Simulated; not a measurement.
# Neighbours in CsGeBr₃, shell by shell

CsGeBr₃ (space group Pm3̄m, No. 221), a = 5.475 Å. The picture shows the structure after relaxing cell and atoms with PBEsol.

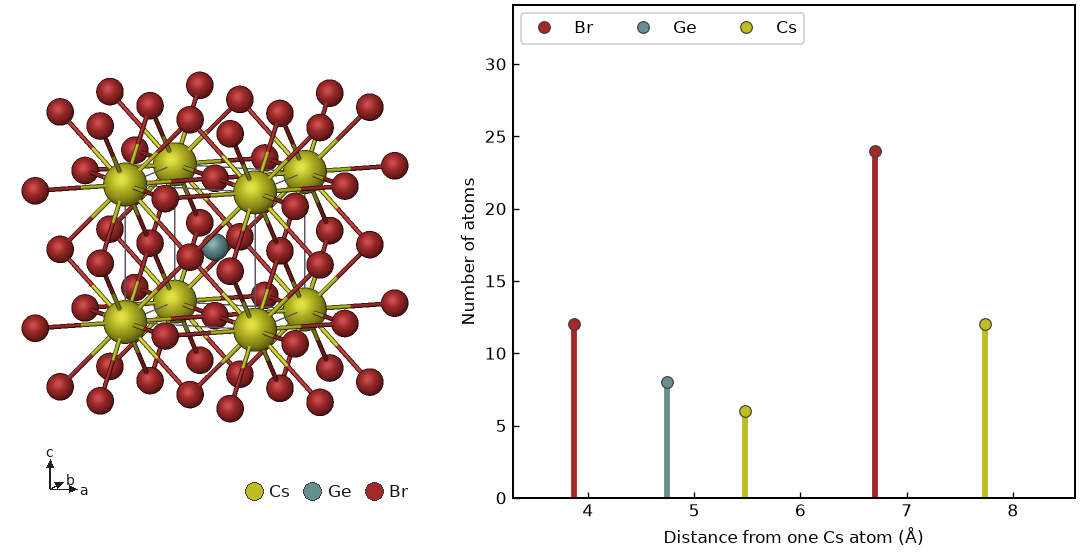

Counting outward from one Cs, the atoms come in shells: 12 Br at 3.87 Å, 8 Ge at 4.74 Å, 6 Cs at 5.47 Å and 24 Br at 6.71 Å. A pair distribution function has its peaks at these distances, each broadened by the atoms' motion. The nearest other Cs atoms lie 5.47 Å away, 1.41 times as far as the first shell.

| distance (Å) | element | atoms |
| --- | --- | --- |
| 3.871 | Br | 12 |
| 4.741 | Ge | 8 |
| 5.475 | Cs | 6 |
| 6.705 | Br | 24 |
| 7.742 | Cs | 12 |

Whether CsGeBr₃ takes this structure at room conditions isn't tested here.

Run time: 4.5 s on 4 threads of Arm Neoverse V2, shared host (cell relaxation, PBEsol, CsGeBr3, 5 atoms, k-mesh 6×6×6, cutoff 420 eV).
